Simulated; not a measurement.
# Collinear magnetic orders of MnGa4

Wanted: the moments of MnGa4 and the energy of each order that was tried.

Method: PBE; plane-wave spin-polarised DFT, collinear, PAW, self-consistent single point; PAW set soft_1.

**What experiment says.**

“Antiferromagnetic ground state in the MnGa4 intermetallic compound” (2018, arxiv:1802.03256) reports for MnGa4, cubic PtHg4 type, by neutron powder diffraction (annealed stoichiometric polycrystalline sample, 1.5 K): moment (ordered moment per Mn) 0.8 ± 0.03 μB.

In doubt: couplings from runs with rigid moments are approximate, which bears on exchange couplings and what follows from them.

## Step 1: The structure

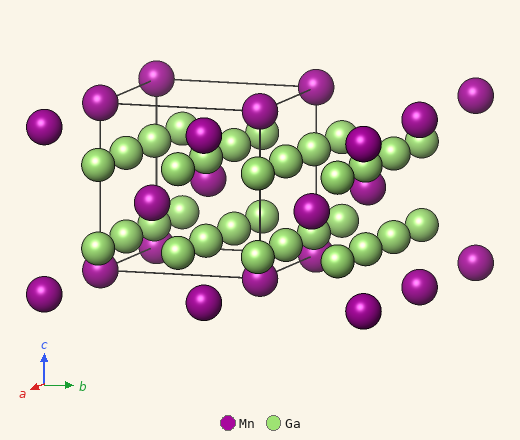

The starting structure, seen slightly off an axis (manganese purple, gallium green). 2×2×1 cells are drawn. This picture shows the conventional cell, with its axes. Some periodic images of atoms are drawn too.

Structure file:

```cif
data_structure
_symmetry_space_group_name_H-M 'Im-3m'
_symmetry_Int_Tables_number 229
_cell_length_a 5.5437
_cell_length_b 5.5437
_cell_length_c 5.5437
_cell_angle_alpha 90.000
_cell_angle_beta 90.000
_cell_angle_gamma 90.000
_cell_volume 170.38
loop_
_atom_site_label
_atom_site_type_symbol
_atom_site_symmetry_multiplicity
_atom_site_Wyckoff_symbol
_atom_site_fract_x
_atom_site_fract_y
_atom_site_fract_z
_atom_site_occupancy
Mn1 Mn 2 a 0.00000 0.00000 0.00000 1
Ga1 Ga 8 c 0.25000 0.25000 0.75000 1
```

## Step 2: Order 1, typed as ferro +

The first start has every moment pointing the same way.

The input, input.yaml:

```yaml
crystal:
  lattice:
    - [-2.77186439, 2.77186439, 2.77186439]
    - [2.77186439, -2.77186439, 2.77186439]
    - [2.77186439, 2.77186439, -2.77186439]
  atoms:
    - { symbol: Mn, position: [0.0, 0.0, 0.0], spin: 3.5 }
    - { symbol: Ga, position: [0.0, 0.0, 0.5] }
    - { symbol: Ga, position: [0.0, 0.5, 0.0] }
    - { symbol: Ga, position: [0.5, 0.0, 0.0] }
    - { symbol: Ga, position: [0.5, 0.5, 0.5] }
magnetization:
  spin_polarized: true
kpoints:
  mp_grid: { grid: [8, 8, 8] }
hamiltonian:
  xc: pbe
  pseudopotentials: { kind: paw, paw: { folder: soft_1 } }
scf:
  occupations: { method: fermi_dirac, width: 0.05 }
  lower_state_search: "off"
checkpoint:
  write: ground.run
  compress: false
  write_wavefunctions: false
  write_every: 100000
```

On the command line:

```bash
> dft run input.yaml --threads 4 --pin off --max-ram 8192MiB --backend cpu --events-out ev --progress --plain --runs-dir out
```

Numbers of over 12 decimals in the logs are rounded to 6 here.

The program printed:

```text
Engine: dft, aarch64-unknown-linux-gnu
Pseudopotentials: kind: paw
Pseudopotential: Mn, paw, valence charge 15, recommended cutoff 420 eV (normal), soft_1/Mn.paw
Pseudopotential: Ga, paw, valence charge 13, recommended cutoff 420 eV (normal), soft_1/Ga.paw
Functional definition: PBE
  parameter kappa = 0.804
  parameter beta = 0.066725
  exchange = pbe_x(kappa = kappa, mu = beta*pi^2/3)
  correlation = pbe_c(beta = beta)
Crystal: 5 atoms, lattice volume = 85.188 Å³
Basis set: ecut = 420 eV, 1601 PW (Γ)
Bands: 43, of which v1, the nominal top of the filled ones, is band 34 counted from 1 (33 counted from 0)
Symmetry: 48 space group operations
Space group: Im-3m (ITA 229), of the structure as read, at distance tolerance 4.4e-5 Å
Magnetic group: BNS 229.140 (UNI 1642), of the structure as read, at distance tolerance 4.4e-5 Å
k-points: 29 of 512
Non-local potential: Mn, projectors of the file, l = 0: 3, l = 1: 2, l = 2: 3, l = 3: 1
Non-local potential: Ga, projectors of the file, l = 0: 2, l = 1: 2, l = 2: 3, l = 3: 1
PAW form: soft (Blöchl's): semilocal exchange-correlation on the pseudo side does not see the compensation charge
PAW one-centre angular grid: Mn, 590 points (default); XC on 64 Gauss nodes
PAW one-centre angular grid: Ga, 590 points (default); XC on 64 Gauss nodes
Initial density: superposition of atomic densities (chi_scale 0.1, normalization cell)
Starting moments: Σ|m| = 3.5 μB on 1 of 5 sites
Initial wavefunctions: pseudopotential atomic-orbital guess
Functional: x = pbe(κ = 0.804, μ = 0.219515), c = pbe(β = 0.066725)
SCF iter   1: F=—  HF=-19034.494253 eV  |F-HF|=—  |Δ(HF+E_count)|=         —  Δρ=1.51e-1 (↑2.50e-2 ↓1.51e-1)  dr2=3.59e1  dr2_m=3.97e0  M=1.000 μB ∫|m|=1.833 μB  β_m=0.30  ethr=3.10e-3  ⟨swp⟩=6.6  Hψ=8872  notcnv=0  defer=1
preconditioner: auto → Kerker (q_TF=auto, 2.621 Å⁻¹)  [metal: Δε(μ)=0.033 eV  Ē_g=14.612 eV  σ=0.050 eV  W_gap=0.16  n_scr=18 (ndim 8)  ℏωp=30.9 eV  f_vac=0.000  D(μ)=1.59/eV (n_scr^D=12)]
spin=Collinear: Kerker preconditioning applied to the charge; magnetization (m = ρ↑ − ρ↓) channel mixes plain (no charge-response kernel on spin).
SCF iter   2: F=—  HF=-19032.410442 eV  |F-HF|=—  |Δ(HF+E_count)|=    2.08e0  Δρ=1.13e-1 (↑1.13e-1 ↓3.44e-2)  dr2=5.54e0  dr2_m=3.53e0  M=0.937 μB ∫|m|=2.294 μB  β_m=0.30  ethr=3.10e-3  ⟨swp⟩=3.3  Hψ=5690  notcnv=0  defer=163
Mixer restart at iter 2: flushing history
spin-set hold released at iteration 2 (the charge has settled, or the pull on large starting moments outlasts its swing): the magnetisation degrees of freedom join the quasi-Newton model from the next iteration; the mixer history was flushed
SCF iter   3: F=—  HF=-19032.057845 eV  |F-HF|=—  |Δ(HF+E_count)|=   3.53e-1  Δρ=7.29e-2 (↑2.77e-2 ↓7.29e-2)  dr2=6.13e0  dr2_m=1.72e0  M=0.985 μB ∫|m|=2.061 μB  β_m=0.35  ethr=3.10e-3  ⟨swp⟩=3.0  Hψ=5537  notcnv=0  defer=159
SCF iter   4: F=—  HF=-19031.884617 eV  |F-HF|=—  |Δ(HF+E_count)|=   1.73e-1  Δρ=6.41e-2 (↑6.41e-2 ↓2.24e-2)  dr2=1.73e0  dr2_m=1.23e0  M=0.848 μB ∫|m|=1.922 μB  β_m=0.18  ethr=3.10e-3  ⟨swp⟩=2.9  Hψ=3319  notcnv=0  defer=168
SCF iter   5: F=—  HF=-19031.751116 eV  |F-HF|=—  |Δ(HF+E_count)|=   1.34e-1  Δρ=3.12e-2 (↑3.12e-2 ↓2.21e-2)  dr2=4.42e-1  dr2_m=4.95e-1  M=0.802 μB ∫|m|=1.663 μB  β_m=0.49  ethr=2.58e-3  ⟨swp⟩=2.5  Hψ=3484  notcnv=0  defer=164
SCF iter   6: F=—  HF=-19031.782744 eV  |F-HF|=—  |Δ(HF+E_count)|=   3.16e-2  Δρ=1.13e-2 (↑1.13e-2 ↓5.88e-3)  dr2=3.04e-1  dr2_m=6.91e-3  M=0.694 μB ∫|m|=1.056 μB  β_m=0.51  ethr=6.59e-4  ⟨swp⟩=2.9  Hψ=4298  notcnv=0  defer=160
SCF iter   7: F=—  HF=-19031.767287 eV  |F-HF|=—  |Δ(HF+E_count)|=   1.55e-2  Δρ=2.83e-3 (↑1.20e-3 ↓2.83e-3)  dr2=5.78e-3  dr2_m=1.56e-3  M=0.691 μB ∫|m|=0.963 μB  β_m=0.67  ethr=4.54e-4  ⟨swp⟩=2.1  Hψ=3092  notcnv=0  defer=156
SCF iter   8: F=—  HF=-19031.769511 eV  |F-HF|=—  |Δ(HF+E_count)|=   2.22e-3  Δρ=1.42e-3 (↑8.28e-4 ↓1.42e-3)  dr2=1.32e-3  dr2_m=6.65e-4  M=0.685 μB ∫|m|=0.929 μB  β_m=0.78  ethr=8.62e-6  ⟨swp⟩=2.1  Hψ=4407  notcnv=0  defer=142
SCF iter   9: F=—  HF=-19031.770244 eV  |F-HF|=—  |Δ(HF+E_count)|=   7.33e-4  Δρ=1.05e-3 (↑1.05e-3 ↓3.59e-4)  dr2=1.89e-3  dr2_m=1.34e-4  M=0.679 μB ∫|m|=0.895 μB  β_m=0.77  ethr=1.97e-6  ⟨swp⟩=2.0  Hψ=4254  notcnv=0  defer=142
SCF iter  10: F=—  HF=-19031.770423 eV  |F-HF|=—  |Δ(HF+E_count)|=   1.79e-4  Δρ=7.32e-4 (↑7.32e-4 ↓4.97e-4)  dr2=1.47e-3  dr2_m=1.88e-5  M=0.676 μB ∫|m|=0.876 μB  β_m=0.88  ethr=1.97e-6  ⟨swp⟩=2.0  Hψ=2893  notcnv=0  defer=142
SCF iter  11: F=—  HF=-19031.770385 eV  |F-HF|=—  |Δ(HF+E_count)|=   3.79e-5  Δρ=7.44e-5 (↑7.44e-5 ↓3.52e-5)  dr2=6.60e-6  dr2_m=1.66e-6  M=0.675 μB ∫|m|=0.872 μB  β_m=0.94  ethr=1.97e-6  ⟨swp⟩=1.3  Hψ=2391  notcnv=0  defer=142
SCF iter  12: F=—  HF=-19031.770385 eV  |F-HF|=—  |Δ(HF+E_count)|=   1.05e-7  Δρ=2.20e-5 (↑1.57e-5 ↓2.20e-5)  dr2=4.16e-7  dr2_m=2.06e-7  M=0.674 μB ∫|m|=0.871 μB  β_m=0.97  ethr=9.85e-9  ⟨swp⟩=2.0  Hψ=3594  notcnv=0  defer=142
SCF iter  13: F=—  HF=-19031.770385 eV  |F-HF|=—  |Δ(HF+E_count)|=   4.46e-7  Δρ=3.40e-5 (↑3.40e-5 ↓2.37e-5)  dr2=3.30e-6  dr2_m=2.34e-8  M=0.674 μB ∫|m|=0.870 μB  β_m=0.97  ethr=1.49e-10  ⟨swp⟩=3.0  Hψ=6410  notcnv=0
SCF iter  14: F=-19031.770385 eV  HF=-19031.770385 eV  |F-HF|=4.83e-9  |Δ(HF+E_count)|=   2.03e-7  Δρ=2.46e-6 (↑2.46e-6 ↓2.42e-6)  dr2=1.63e-8  dr2_m=8.57e-10  M=0.674 μB ∫|m|=0.870 μB  ethr=1.49e-10  ⟨swp⟩=1.5  Hψ=7042  notcnv=0
SCF 1 converged in 14 iterations: F = -19031.770385 eV  dr2 = 1.63e-8
  greatest PAW one-centre occupation: 1.000 electrons in one spin orbital (limit 2), on the Mn atom at site 0 (counted from 0), in its partial waves of l = 0
SCF converged after 14 iterations
Magnetization: 0.6741 μB (33.8370 up, 33.1630 down)
Absolute magnetization: 0.8637 μB (∫|ρ↑−ρ↓|, with the PAW one-centre terms)
Spin contamination: 0.0351 ħ² per cell (⟨S²⟩ above its minimum at these occupations)
Per-site moments (μB) at R_I (Å): [(0.687341, 0.990208), (-0.00888084, 0.990208), (-0.00888084, 0.990208), (-0.00888084, 0.990208), (-0.00888084, 0.990208)]
Free energy (F): -19031.770385 eV
Harris-Foulkes:  -19031.770385 eV  (|F-HF|=4.83e-9)
Internal energy: -19031.754957 eV  (E = F + TS)
E sigma→0 (E₀):  -19031.762671 eV
Entropy (-TS):   -0.015428 eV (-3.086 meV/atom)
Fermi energy:    11.165957 eV
--- Per-component energies (eV) ---
  E_band       = -372.190535
  E_kinetic    = 771.237211
  E_local      = -7854.269465  (includes V_loc(G=0)·N_el)
  E_nonlocal   = 76.945366
  E_hartree    = 4479.306215
  E_xc         = -366.691852
  E_vxc        = -368.810072  (∫ρ·V_xc dr)
  E_paw        = -9280.499650  (= ΣΔE_a)
  E_vpaw       = -1955.907000  (= ΣTr[D̂ρ^β])
  E_aug_tail   = -0.000830  (compensation charges beyond the density's cutoff)
  E_ewald      = -6857.781953
  E_smearing   = -0.015428  (= −TS)
  E_closure    = -0.000000  (closes the sum)
  Σ components = -19031.770385   (vs F -19031.770385, Δ=0.00e0)
```

Elapsed: 8.4 s, on 4 threads of Arm Neoverse N1, shared host; peak memory 0.48 GiB.

Reading the cycles: dr2 is the Hartree energy of the density residual (eV), the measure of convergence; HF is the Harris–Foulkes estimate of the energy, which meets the free energy F at convergence.

Site moment by atom:

```
atom  site moment (μB)
 Mn1             0.687
 Ga2            -0.009
 Ga3            -0.009
 Ga4            -0.009
 Ga5            -0.009
```

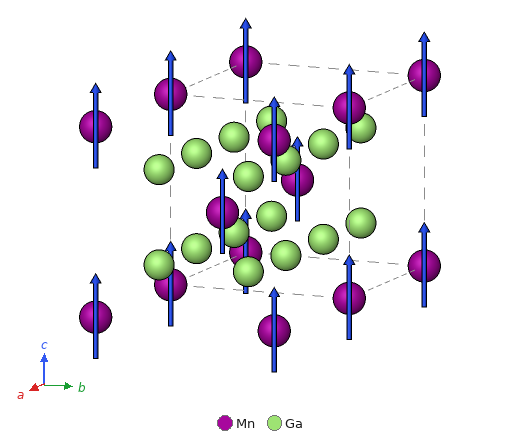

Site moment as arrows, the longest 0.687 μB. Up and down stand for the sign. Arrows give size and sign along the axis of quantisation, drawn up and down the page. 2×1×1 conventional cells are drawn. Some periodic images of atoms are drawn too.

The run ends ferromagnetic, with moments up to 0.687 μB.

## Step 3: Run 2 (antiferro q=(1/2,1/2,1/2) +−)

Wavevectors q are in fractions of the reciprocal vectors of the first cell as typed.

Opposed moments come next; the k mesh has the same density, so that energies compare.

This order needs a doubled cell of 10 atoms.

input.yaml, the sections that differ from step 2:

```yaml
crystal:
  lattice:
    - [-5.54372878, 5.54372878, 5.54372878]
    - [0.0, 0.0, 5.54372878]
    - [0.0, 5.54372878, 0.0]
  atoms:
    - { symbol: Mn, position: [0.0, 0.0, 0.0], spin: 3.5 }
    - { symbol: Mn, position: [0.5, 0.0, 0.0], spin: -3.5 }
    - { symbol: Ga, position: [0.75, 0.0, 0.5] }
    - { symbol: Ga, position: [0.25, 0.0, 0.5] }
    - { symbol: Ga, position: [0.75, 0.5, 0.0] }
    - { symbol: Ga, position: [0.25, 0.5, 0.0] }
    - { symbol: Ga, position: [0.25, 0.0, 0.0] }
    - { symbol: Ga, position: [0.75, 0.0, 0.0] }
    - { symbol: Ga, position: [0.75, 0.5, 0.5] }
    - { symbol: Ga, position: [0.25, 0.5, 0.5] }
kpoints:
  mp_grid: { grid: [4, 8, 8] }
# magnetization, hamiltonian, scf, checkpoint: as in step 2
```

The program printed:

```text
[...]
Crystal: 10 atoms, lattice volume = 170.375 Å³
Basis set: ecut = 420 eV, 3287 PW (Γ)
Bands: 85, of which v1, the nominal top of the filled ones, is band 67 counted from 1 (66 counted from 0)
Symmetry: 48 space group operations
[...]
k-points: 19 of 256
[...]
Starting moments: Σ|m| = 7 μB on 2 of 10 sites
Starting magnetic order: antiferromagnet; a translation exchanges its spin sublattices: spin-degenerate at every k-point
[...]
SCF iter   1: F=—  HF=-38068.789726 eV  |F-HF|=—  |Δ(HF+E_count)|=         —  Δρ=1.04e-1 (↑1.04e-1 ↓1.04e-1)  dr2=6.47e1  dr2_m=7.68e0  M=0.000 μB ∫|m|=3.631 μB  β_m=0.30  ethr=3.10e-3  ⟨swp⟩=5.9  Hψ=5436  notcnv=0  defer=20
[...]
SCF iter  15: F=-38063.619614 eV  HF=-38063.619614 eV  |F-HF|=1.84e-8  |Δ(HF+E_count)|=   3.73e-8  Δρ=1.80e-6 (↑1.80e-6 ↓1.80e-6)  dr2=2.36e-8  dr2_m=1.23e-11  M=0.000 μB ∫|m|=2.839 μB  ethr=7.46e-11  ⟨swp⟩=7.9  Hψ=5454  notcnv=0
SCF 1 converged in 15 iterations: F = -38063.619614 eV  dr2 = 2.36e-8
[...]
SCF converged after 15 iterations
Magnetization: 0.0000 μB (67.0000 up, 67.0000 down)
Absolute magnetization: 2.8552 μB (∫|ρ↑−ρ↓|, with the PAW one-centre terms)
[...]
Per-site moments (μB) at R_I (Å): [(1.107920, 0.990208), (-1.107920, 0.990208), (-2.1686252364564906e-17, 0.990208), (2.359982826816313e-17, 0.990208), (-3.88941633964043e-17, 0.990208), (4.0807739300002554e-17, 0.990208), (1.2521599532885735e-17, 0.990208), (1.4933936006204837e-16, 0.990208), (-4.148165662938955e-17, 0.990208), (3.956808072579129e-17, 0.990208)]
Free energy (F): -38063.619614 eV
[...]
Internal energy: -38063.603767 eV  (E = F + TS)
E sigma→0 (E₀):  -38063.611691 eV
Entropy (-TS):   -0.015847 eV (-1.585 meV/atom)
Fermi energy:    11.172078 eV
[...]
```

It took 13 s on 4 threads; peak memory 0.86 GiB.

Site moment by atom:

```
atom  site moment (μB)
 Mn1              1.11
 Mn2             -1.11
 Ga3              0.00
 Ga4              0.00
 Ga5              0.00
 Ga6              0.00
 Ga7              0.00
 Ga8              0.00
 Ga9              0.00
Ga10              0.00
```

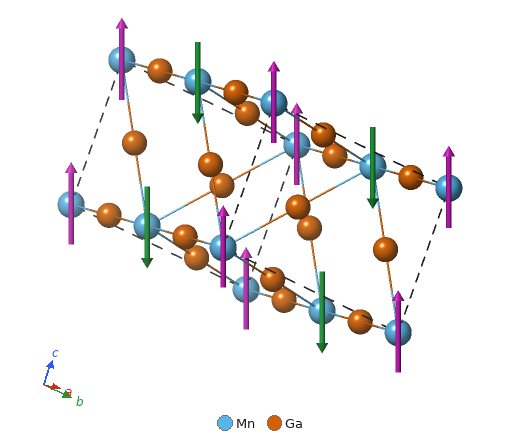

Site moment as arrows, the longest 1.11 μB. Up and down stand for the sign. Arrows give size and sign along the axis of quantisation, drawn up and down the page. The two directions have two colours. Some periodic images of atoms are drawn too.

The run ends antiferromagnetic, with moments up to 1.11 μB, 7.88 meV an atom below the first run in free energy.

## Step 4: Run 3 (antiferro q=(0,0,1/2) +−)

A self-consistent run from these starting moments shows which magnetic state they lead to.

This order needs a doubled cell of 10 atoms.

This run holds the same structure in another cell (a 9.602 → 4.801 Å, b 5.544 → 4.801 Å, c 5.544 → 9.602 Å, α 90.0 → 109.5°, β 54.7 → 109.5°, γ 54.7 → 109.5°).

input.yaml, the sections that differ from step 3:

```yaml
crystal:
  lattice:
    - [-2.77186439, 2.77186439, 2.77186439]
    - [2.77186439, -2.77186439, 2.77186439]
    - [5.54372878, 5.54372878, -5.54372878]
  atoms:
    - { symbol: Mn, position: [0.0, 0.0, 0.0], spin: 3.5 }
    - { symbol: Mn, position: [0.0, 0.0, 0.5], spin: -3.5 }
    - { symbol: Ga, position: [0.0, 0.0, 0.25] }
    - { symbol: Ga, position: [0.0, 0.0, 0.75] }
    - { symbol: Ga, position: [0.0, 0.5, 0.0] }
    - { symbol: Ga, position: [0.0, 0.5, 0.5] }
    - { symbol: Ga, position: [0.5, 0.0, 0.0] }
    - { symbol: Ga, position: [0.5, 0.0, 0.5] }
    - { symbol: Ga, position: [0.5, 0.5, 0.25] }
    - { symbol: Ga, position: [0.5, 0.5, 0.75] }
kpoints:
  mp_grid: { grid: [8, 8, 4] }
# magnetization, hamiltonian, scf, checkpoint: as in step 3
```

The program printed:

```text
[...]
Crystal: 10 atoms, lattice volume = 170.375 Å³
Basis set: ecut = 420 eV, 3275 PW (Γ)
Bands: 85, of which v1, the nominal top of the filled ones, is band 67 counted from 1 (66 counted from 0)
Symmetry: 8 space group operations
[...]
k-points: 55 of 256
[...]
Starting moments: Σ|m| = 7 μB on 2 of 10 sites
[...]
Free energy (F): -38063.479721 eV
[...]
Internal energy: -38063.422851 eV  (E = F + TS)
E sigma→0 (E₀):  -38063.451286 eV
Entropy (-TS):   -0.056870 eV (-5.687 meV/atom)
Fermi energy:    11.247219 eV
[...]
[key lines of the parts left out:]
SCF converged after 20 iterations
Magnetization: 0.0000 μB (67.0000 up, 67.0000 down)
```

Wall time 37 s (4 threads); peak memory 1.2 GiB; 2.4 min of CPU time.

Site moment by atom:

```
atom  site moment (μB)
 Mn1             0.459
 Mn2            -0.459
 Ga3             0.000
 Ga4             0.000
 Ga5            -0.009
 Ga6             0.009
 Ga7            -0.009
 Ga8             0.009
 Ga9             0.000
Ga10             0.000
```

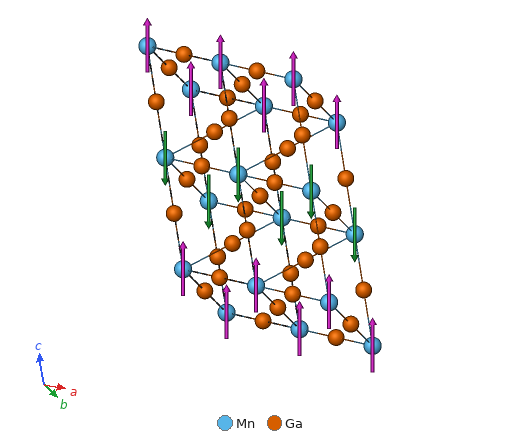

Site moment as arrows, the longest 0.459 μB. Up and down stand for the sign. Arrows give size and sign along the axis of quantisation, drawn up and down the page. The two directions have two colours. 2×1×1 cells are drawn. Some periodic images of atoms are drawn too.

The run ends antiferromagnetic, with moments up to 0.459 μB, 6.10 meV an atom above the first run in free energy.

## Step 5: The states side by side

Lowest of the starts tried; no proof of the ground state. Ranking, by row:

| typed order | final state | order kept | energy over the lowest (meV an atom) | energy (meV a magnetic atom) | largest moment (μB) | net moment (μB a cell) | atoms |
| --- | --- | --- | --- | --- | --- | --- | --- |
| antiferro q=(1/2,1/2,1/2) +- | antiferromagnetic | yes | 0 | 0 | 1.108 | 0 | 10 |
| ferro + | ferromagnetic | yes | 7.884 | 39.42 | 0.687 | 0.674 | 5 |
| antiferro q=(0,0,1/2) +- | antiferromagnetic | yes | 13.99 | 69.95 | 0.459 | 0 | 10 |

## Step 6: Do the couplings give these energies?

Couplings from a run on the lowest state (rigid moments), the nearest shells, then any above a tenth of the largest J:

```
 pair  distance (Å)  mean J (meV)  range within the shell (meV)
Mn–Mn          4.80         -3.33                             0
Mn–Mn          5.54          5.66                             0
Mn–Mn          7.84       -0.0411                             0
Mn–Mn          9.19        -0.113                             0
```

With E = −Σ J e·e over ordered pairs, summed pair by pair out to 9.60 Å, the orders cost (meV a magnetic atom):

| typed order | self-consistent | from the couplings |
| --- | --- | --- |
| antiferro q=(1/2,1/2,1/2) +- | 0.0 | 0.0 |
| ferro + | 39.4 | 58.7 |
| antiferro q=(0,0,1/2) +- | 69.9 | 73.9 |

## Step 7: Outcome

| Quantity | Value |
| --- | --- |
| lowest state found | antiferromagnetic (typed antiferro q=(1/2,1/2,1/2) +−) |
| largest site moment in that state | 1.11 μB |
| net moment a cell in that state | 0 μB |
| next state | ferromagnetic, 39.4 meV a magnetic atom higher |

What this shows: Of the runs that finished, the antiferromagnetic state from the start «antiferro q=(1/2,1/2,1/2) +−» lies lowest, with moments up to 1.11 μB, 39 meV a magnetic atom below the next, a ferromagnetic state. The couplings rank the orders as the self-consistent runs do; the largest miss is 19.2 meV, on an order at 39.4 meV.

Caveats: Only free energies at a smearing of 0.05 eV are compared; with states at the Fermi level the differences shift at zero width. Only 3 distinct collinear end states were compared; further patterns, canted and longer-period orders are not in the ranking. Computed site moments are spin alone, inside a sphere; measured ones hold the orbital part as well. The cell is a computed entry of a database, at its computed volume; whether it is the phase that this substance takes at low temperature was not checked, so the results belong to this structure alone. The program's own search for lower states was off in the run that this rests on.

Calculation against experiment:

| quantity | measured | PBE |
| --- | --- | --- |
| moment (Mn) (μB) | 0.8 | 1.11 (+38.5 %) |

Measured values from arxiv:1802.03256 (2018).

Verdict: The moment is off by +38.5 %. No cell relaxation is part of this session.

[Logs and program files are shortened in this print: banners, set-up blocks, solver, clock and traceback lines can be left out without a mark of their own.]

[Logs are printed without paths, hosts, clocks, repeated set-up lines and the standing remarks that a program may print on its own settings, such as how far it seeks lower states.]

[Hosts, paths, dates, database ids (printed as entryN), source tags and the programs' standing remarks are cut or masked in the printed files.]

[Where a cell is said to come from a database of computed structures, the database is the Materials Project.]
